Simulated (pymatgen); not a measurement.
# X-ray and neutron powder patterns of Sr₂CoBr₂O₂

Sr₂CoBr₂O₂ in the tetragonal space group I4/mmm, a = 4.103 Å and c = 17.359 Å (computed by DFT). Both patterns were computed from this one structure by kinematic theory, for Cr Kα radiation (2.2910 Å) and neutrons of 1.225 Å (nuclear scattering alone). The axis d doesn’t depend on the wavelength, so lines of the same planes stand at the same place.

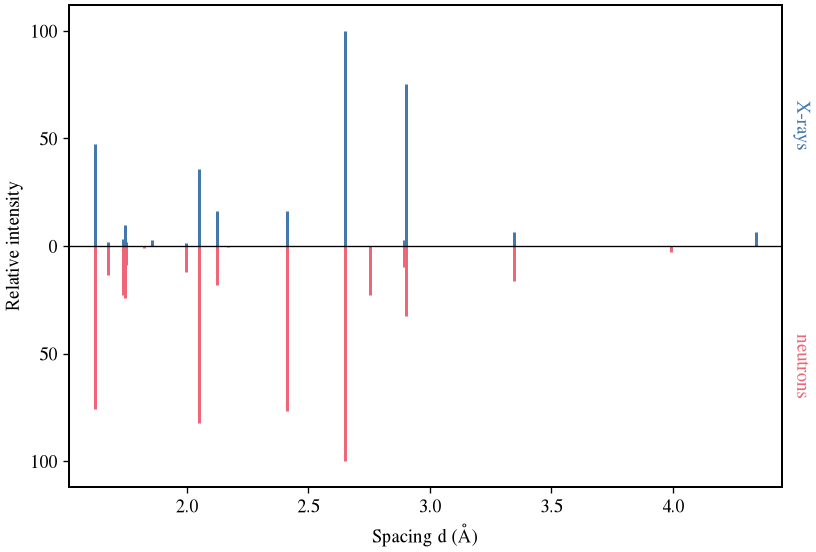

(105), at d = 2.650 Å, is the strongest line with both in the range shown. (114) goes from 16 % with X-rays to 77 % with neutrons. (110) goes from 75 % with X-rays to 32 % with neutrons. X-rays scatter from electrons, so Sr with 38 of them outweighs O with 8, and the atoms' scattering falls off towards small d. Neutrons scatter from nuclei, without such a fall-off, and with scattering lengths that have nothing to do with the number of electrons: 7.0 fm for Sr, 6.8 fm for Br, 2.5 fm for Co and 5.8 fm for O. The X-ray pattern was computed with the atoms at rest, the neutron pattern with a B factor of 0.3 Å². Both patterns are scaled to their strongest line in the range shown; lines under about 1 % are missing. The structure is taken as given: this run doesn't tell whether it is the form that the compound takes at room conditions.

What the underlying runs cost (pymatgen, Sr2CoBr2O2), all on 1 thread of Arm Neoverse V2, shared host:

| run | wall time |
| --- | --- |
| X-ray powder pattern | 1.3 s |
| neutron powder pattern | 1.5 s |
